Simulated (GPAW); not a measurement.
# What local fields do to BeTe

BeTe in the cubic space group F4̄3m, with a = 5.540 Å. The response was computed with RPBE in GPAW, in the random-phase approximation with local fields, on a mesh of 16 × 16 × 16 k-points, with Lorentzian lines of 0.20 eV full width, widened afterwards by a Gaussian of 0.29 eV to dampen the ripples of the k-mesh.

The dashed curve comes from the same bands and matrix elements, but takes the inner field as uniform.

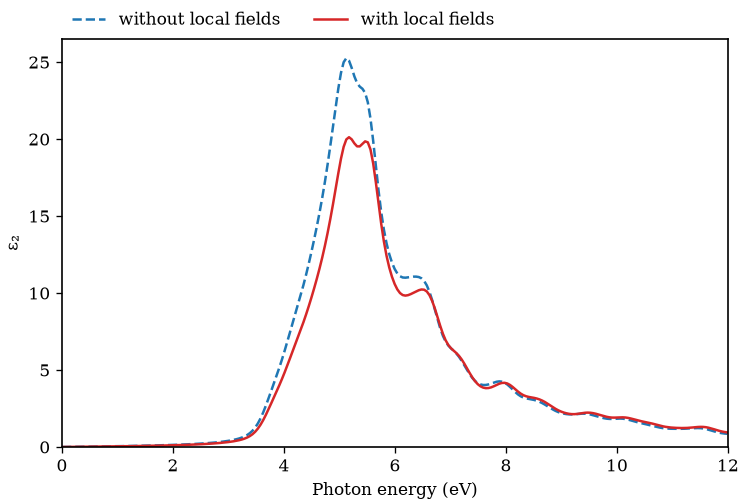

Local fields take the electrons' dielectric constant ε∞ from 7.80 to 6.92, a change of −11.2 %. Over the range shown they shrink the area under ε₂ by 11 %. The tallest peak of ε₂ stays near 5.2 eV while its height goes from 25.3 to 20.1.

Small bumps, above all near the onset, can be left over from the k-mesh. The attraction between electron and hole is left out; it would move strength to lower energies. The smallest gap of all, 1.94 eV on the mesh, is indirect; the weak absorption that sets in there needs phonons and is missing here. RPBE as a rule gives too small gaps, so direct absorption probably starts at a higher energy in the real crystal. Spin–orbit coupling, sizeable for Te, isn't included.

Measured cost of this study's runs, whether or not they are used above (GPAW, RPBE, BeTe, 2 atoms, cutoff 400 eV), all on 1 thread of Arm Neoverse V2, shared host:

| run | k-mesh | local-field cutoff | wall time |
| --- | --- | --- | --- |
| SCF | 7×7×7 | – | 2.8 s |
| states at fixed density | 16×16×16 | – | 51 s |
| dielectric function | 16×16×16 | 50 eV | 5.6 s |

Each time is that of one step. Some steps read the files of earlier runs, which need not all be listed here.
